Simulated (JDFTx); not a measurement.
## PbO: band-structure run

PbO (P4/nmm, 4 atoms in the cell), computed with Kohn-Sham DFT of a periodic cell, r2SCAN, SG15-PBE-1.2, no spin polarisation (JDFTx 1.7.0 (patched build)).

The structure derives from an entry of the Crystallography Open Database.

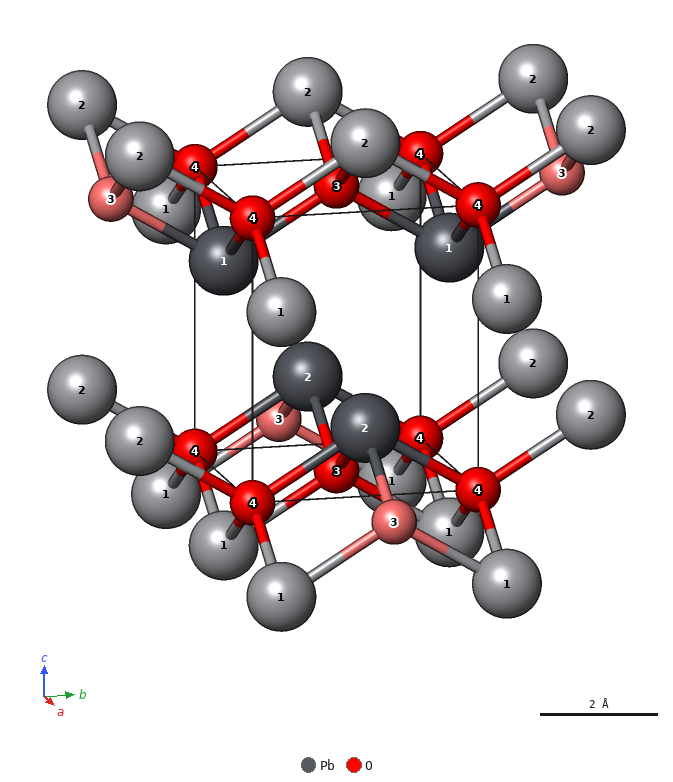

Figure 1. The structure as given in the input (ball-and-stick view of the cell of the calculation, seen slightly off an axis; neighbours outside the cell are drawn fainter; atoms are numbered from 1 in the order of the input). An atom can appear more than once, as a periodic image.

### The input
```
lattice \
    3.9900000000     0.0000000000     0.0000000000 \
    0.0000000000     3.9900000000     0.0000000000 \
    0.0000000000     0.0000000000     5.0100000000
latt-scale 1.889726124626 1.889726124626 1.889726124626
coords-type Lattice
ion Pb     0.5000000000     0.0000000000     0.7600000000 1
ion Pb     0.0000000000     0.5000000000     0.2400000000 1
ion O      0.5000000000     0.5000000000     0.0000000000 1
ion O      0.0000000000     0.0000000000     0.0000000000 1

ion-species pseudo/Pb.upf
ion-species pseudo/O.upf
elec-cutoff 50 400
elec-ex-corr mgga-x-r2scan mgga-c-r2scan
elec-smearing Fermi 0.0018374661
elec-n-bands 27
electronic-minimize nIterations 30 energyDiffThreshold 1e-06
davidson-band-ratio 1.3
forces-output-coords Cartesian
include path.kpoints
symmetries none
fix-electron-density run.$VAR

dump-name bands.$VAR
dump End Ecomponents EigStats BandEigs Kpoints Forces
```

### File path.kpoints
```
kpoint +0.0000000000 +0.0000000000 +0.0000000000 0.020000000000
kpoint +0.0000000000 +0.1250000000 +0.0000000000 0.020000000000
kpoint +0.0000000000 +0.2500000000 +0.0000000000 0.020000000000
kpoint +0.0000000000 +0.3750000000 +0.0000000000 0.020000000000
kpoint +0.0000000000 +0.5000000000 +0.0000000000 0.020000000000
kpoint +0.1000000000 +0.5000000000 +0.0000000000 0.020000000000
kpoint +0.2000000000 +0.5000000000 +0.0000000000 0.020000000000
kpoint +0.3000000000 +0.5000000000 +0.0000000000 0.020000000000
kpoint +0.4000000000 +0.5000000000 +0.0000000000 0.020000000000
kpoint +0.5000000000 +0.5000000000 +0.0000000000 0.020000000000
kpoint +0.4285714286 +0.4285714286 +0.0000000000 0.020000000000
kpoint +0.3571428571 +0.3571428571 +0.0000000000 0.020000000000
kpoint +0.2857142857 +0.2857142857 +0.0000000000 0.020000000000
kpoint +0.2142857143 +0.2142857143 +0.0000000000 0.020000000000
kpoint +0.1428571429 +0.1428571429 +0.0000000000 0.020000000000
kpoint +0.0714285714 +0.0714285714 +0.0000000000 0.020000000000
kpoint +0.0000000000 +0.0000000000 +0.0000000000 0.020000000000
kpoint +0.0000000000 +0.0000000000 +0.1250000000 0.020000000000
kpoint +0.0000000000 +0.0000000000 +0.2500000000 0.020000000000
kpoint +0.0000000000 +0.0000000000 +0.3750000000 0.020000000000
kpoint +0.0000000000 +0.0000000000 +0.5000000000 0.020000000000
kpoint +0.0000000000 +0.1000000000 +0.5000000000 0.020000000000
kpoint +0.0000000000 +0.2000000000 +0.5000000000 0.020000000000
kpoint +0.0000000000 +0.3000000000 +0.5000000000 0.020000000000
kpoint +0.0000000000 +0.4000000000 +0.5000000000 0.020000000000
kpoint +0.0000000000 +0.5000000000 +0.5000000000 0.020000000000
kpoint +0.1000000000 +0.5000000000 +0.5000000000 0.020000000000
kpoint +0.2000000000 +0.5000000000 +0.5000000000 0.020000000000
kpoint +0.3000000000 +0.5000000000 +0.5000000000 0.020000000000
kpoint +0.4000000000 +0.5000000000 +0.5000000000 0.020000000000
kpoint +0.5000000000 +0.5000000000 +0.5000000000 0.020000000000
kpoint +0.4375000000 +0.4375000000 +0.5000000000 0.020000000000
kpoint +0.3750000000 +0.3750000000 +0.5000000000 0.020000000000
kpoint +0.3125000000 +0.3125000000 +0.5000000000 0.020000000000
kpoint +0.2500000000 +0.2500000000 +0.5000000000 0.020000000000
kpoint +0.1875000000 +0.1875000000 +0.5000000000 0.020000000000
kpoint +0.1250000000 +0.1250000000 +0.5000000000 0.020000000000
kpoint +0.0625000000 +0.0625000000 +0.5000000000 0.020000000000
kpoint +0.0000000000 +0.0000000000 +0.5000000000 0.020000000000
kpoint +0.0000000000 +0.5000000000 +0.0000000000 0.020000000000
kpoint +0.0000000000 +0.5000000000 +0.1000000000 0.020000000000
kpoint +0.0000000000 +0.5000000000 +0.2000000000 0.020000000000
kpoint +0.0000000000 +0.5000000000 +0.3000000000 0.020000000000
kpoint +0.0000000000 +0.5000000000 +0.4000000000 0.020000000000
kpoint +0.0000000000 +0.5000000000 +0.5000000000 0.020000000000
kpoint +0.5000000000 +0.5000000000 +0.0000000000 0.020000000000
kpoint +0.5000000000 +0.5000000000 +0.1250000000 0.020000000000
kpoint +0.5000000000 +0.5000000000 +0.2500000000 0.020000000000
kpoint +0.5000000000 +0.5000000000 +0.3750000000 0.020000000000
kpoint +0.5000000000 +0.5000000000 +0.5000000000 0.020000000000
```

Machine: 1 thread of AMD EPYC (Zen 3), 192 GiB of memory available, shared host.

Launch command:
```bash
jdftx -c 1 -i bands.in -o bands.out
```

### Log
```
*************** JDFTx 1.7.0 (patched build) ***************

Input parsed successfully to the following command list (including defaults):
[... the input with its defaults ...]

---------- Initializing the Grid ----------
R =
[      7.54001            0            0  ]
[            0      7.54001            0  ]
[            0            0      9.46753  ]
unit cell volume = 538.245
G =
[   0.833313          0          0  ]
[          0   0.833313          0  ]
[          0          0   0.663656  ]
Minimum fftbox size, Smin = [  68  68  88  ]
Chosen fftbox size, S = [  70  70  90  ]

---------- Initializing tighter grid for wavefunction operations ----------
R =
[      7.54001            0            0  ]
[            0      7.54001            0  ]
[            0            0      9.46753  ]
unit cell volume = 538.245
G =
[   0.833313          0          0  ]
[          0   0.833313          0  ]
[          0          0   0.663656  ]
Minimum fftbox size, Smin = [  52  52  64  ]
Chosen fftbox size, S = [  54  54  64  ]

---------- Exchange Correlation functional ----------
Initialized LibXC exchange functional 'Re-regularized SCAN exchange by Furness et al'
Initialized LibXC correlation functional 'Re-regularized SCAN correlation by Furness et al'

---------- Setting up pseudopotentials ----------
Width of ionic core gaussian charges (only for fluid interactions / plotting) set to 0

Reading pseudopotential file 'pseudo/Pb.upf':
  'Pb' pseudopotential, 'PBE' functional
  Generated using ONCVPSP code by D. R. Hamann
  14 valence electrons, 0 orbitals, 8 projectors, 602 radial grid points, with lMax = 3
  Core radius for overlap checks: 3.09 bohrs.

Reading pseudopotential file 'pseudo/O.upf':
  'O' pseudopotential, 'PBE' functional
  Generated using ONCVPSP code by D. R. Hamann
  6 valence electrons, 0 orbitals, 4 projectors, 602 radial grid points, with lMax = 1
  Core radius for overlap checks: 1.29 bohrs.

Initialized 2 species with 4 total atoms.

Folded 50 k-points by 1x1x1 to 50 k-points.

---------- Setting up k-points, bands, fillings ----------
No reducable k-points.
Computing the number of bands and number of electrons
Calculating initial fillings.
nElectrons:  40.000000   nBands: 27   nStates: 50

----- Setting up reduced wavefunction bases (one per k-point) -----
average nbasis = 9083.760 , ideal nbasis = 9089.272

---------- Setting up ewald sum ----------
Optimum gaussian width for ewald sums = 2.575689 bohr.
Real space sum over 1089 unit cells with max indices [  5  5  4  ]
Reciprocal space sum over 2535 terms with max indices [  6  6  7  ]

---------- Allocating electronic variables ----------
Reading n from file 'run.n' ... done
Reading tau from file 'run.tau' ... done
Initializing wave functions:  (No orbitals for LCAO)  bandwidth-limited random numbers

----------- Band structure minimization -------------
Minimization will be done independently for each quantum number.

---- Minimization of quantum number:     0  [ +0.0000000 +0.0000000 +0.0000000 ]  0.040000000 ----
BandDavidson: Iter:   0  Eband: +0.694040373452419
BandDavidson: Iter:   1  Eband: +0.412481474475696  dEband: -2.815589e-01
BandDavidson: Iter:   2  Eband: +0.207012651024197  dEband: -2.054688e-01
BandDavidson: Iter:   3  Eband: +0.133098358126810  dEband: -7.391429e-02
[... 751 lines of inner loops ...]
BandDavidson: Iter:  10  Eband: +0.094111187090119  dEband: -2.431716e-06
BandDavidson: Iter:  11  Eband: +0.094110531620955  dEband: -6.554692e-07
BandDavidson: Converged (dEband<1.000000e-06)
	FillingsUpdate:  mu: +0.359597975  nElectrons: 40.000000

Dumping 'bands.eigStats' ...
	eMin: -0.378154 at state 16 ( [ +0.000000 +0.000000 +0.000000 ] spin 0 )
	HOMO: +0.330347 at state 15 ( [ +0.071429 +0.071429 +0.000000 ] spin 0 )
	mu  : +0.359598
	LUMO: +0.388728 at state 9 ( [ +0.500000 +0.500000 +0.000000 ] spin 0 )
	eMax: +0.759541 at state 30 ( [ +0.500000 +0.500000 +0.500000 ] spin 0 )
	HOMO-LUMO gap: +0.058381
	Optical gap  : +0.088102 at state 45 ( [ +0.500000 +0.500000 +0.000000 ] spin 0 )
Done!
```

### Key numbers

```tsv
quantity	value
outcome	converged
space group (tolerance 0.01 Å)	P4/nmm (129)
electrons treated	40
gap on the band path	1.59 eV
wall time	9.8 min
peak memory	0.29 GiB
```

### Remarks

Points of doubt noted for this run: coarse mesh; metagga forces on grid. Spin–orbit coupling is left out, which matters for Pb. The k-point mesh is coarse for a cell of this size, so the results may not be converged.
